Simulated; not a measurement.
# Na: how the functional changes the phonons

Sodium (Na), cubic, space group Im3̄m (No. 229). Each set was computed at the lattice constants that its functional gives at zero pressure. Both runs share their settings: phonons by linear response on a 4 × 4 × 4 mesh of wavevectors (a plane-wave cutoff of 1034 eV and 12 × 12 × 12 k-points).

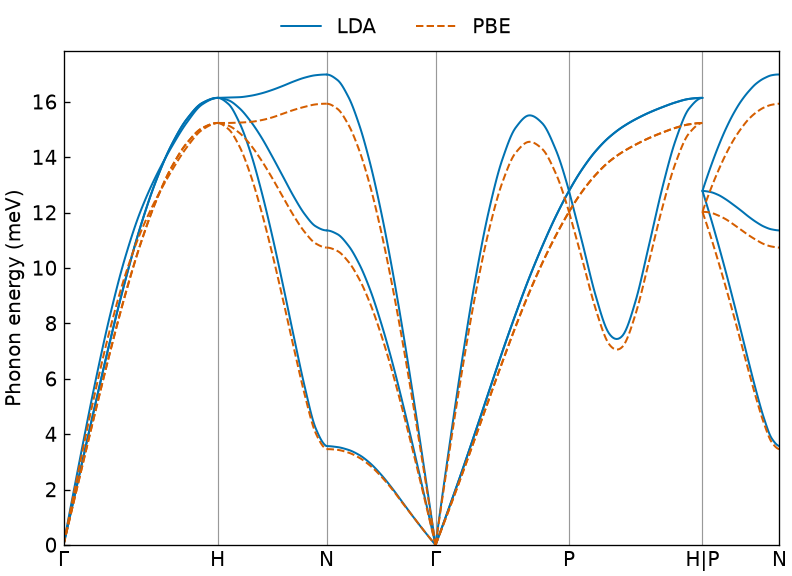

```
functional  lattice constants  highest frequency on the path
       LDA        a = 4.059 Å                       17.0 meV
       PBE        a = 4.204 Å                       15.9 meV
```

The larger the cell, the lower the top of the spectrum: from LDA to PBE the volume grows by 11.1 % and the highest frequency falls by 6.2 %. At H the lowest branch lies at 16.1 meV (LDA) and 15.2 meV (PBE).

What the underlying runs cost (DFPT phonons, Na, 1 atom, k-mesh 12×12×12, cutoff 1034 eV, q-mesh 4×4×4), on shared hosts:

| level | hardware | wall time |
| --- | --- | --- |
| LDA | 4 threads of Arm Neoverse V1 | 77 s |
| PBE | 4 threads of Intel Xeon Platinum 8259CL at 2.50GHz (Skylake/Cascade Lake) | 82 s |
